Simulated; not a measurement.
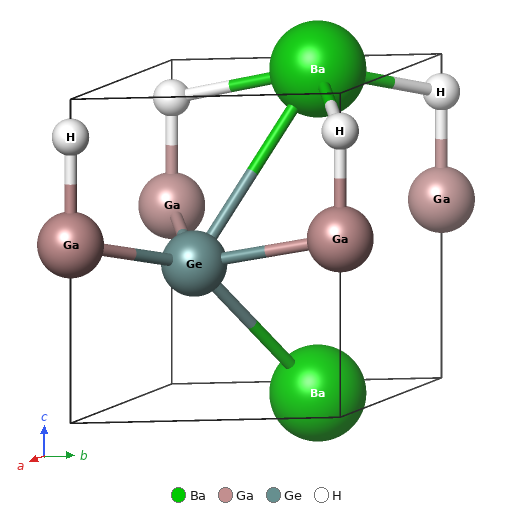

System: BaGaGeH, space group P3m1 (No. 156). The picture shows the cell.

The given structure:
```
CELL_PARAMETERS angstrom
4.37580 0.00000 0.00000
-2.18790 3.78955 0.00000
0.00000 0.00000 5.26870
ATOMIC_POSITIONS crystal
Ba 0.33333 0.66667 0.00000
Ga 0.00000 0.00000 0.55060
Ge 0.66667 0.33333 0.44630
H 0.00000 0.00000 0.88300
```

How it was computed, with an electronic-structure code: homogeneous strain of a crystal along one Voigt pattern with engineering shear, fractional coordinates fixed, by plane-wave density functional theory with PAW datasets, free energies less that of the undisturbed cell; scalar-relativistic. Level: PBEsol, no spin polarisation.

```
       setting                                                          value
   wave cutoff                                                         420 eV
        k mesh                                                       12×12×10
   occupations                                                       Gaussian
smearing width                                                        0.15 eV
       k shift                                         (0, 0, 0) (mesh steps)
         start                                                       as given
strain pattern  (0, 1, 0, 0, 0, 0) (xx yy zz yz xz xy with engineering shear)
```

Describe the result: the energy change against strain. The strain takes the values −0.060, −0.030, 0.000, 0.015, 0.045, 0.060.

The energy falls towards negative values, so the start isn't a stationary minimum along this path. The energy change is 7.14 meV/atom at strain −0.060 and 44.22 meV/atom at 0.060; the lowest computed point is at strain −0.030 (−4.54 meV/atom), and no other minimum shows among the points.

| strain | energy change (meV/atom) |
| --- | --- |
| −0.060 | 7.14 |
| −0.030 | −4.54 |
| 0.000 | 0.00 |
| 0.015 | 7.22 |
| 0.045 | 29.66 |
| 0.060 | 44.22 |

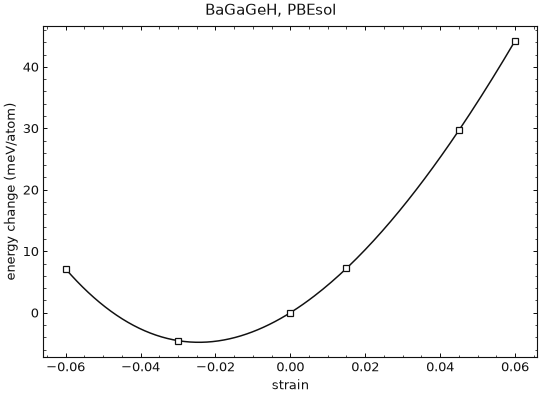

Note: reference crystal is not relaxed.

Time and hardware: 6 of the runs behind this (PBEsol single point; inputs of 4 atoms) took 38 to 94 s of wall time each (median 85 s), on one thread of Arm Neoverse V1 or Arm Neoverse V2. Launch command: `dft run input.yaml --threads 1 --pin off --max-ram 2560MiB --backend cpu --events-out ev --progress --plain --runs-dir out`. The hosts were shared, and the program was a development build.
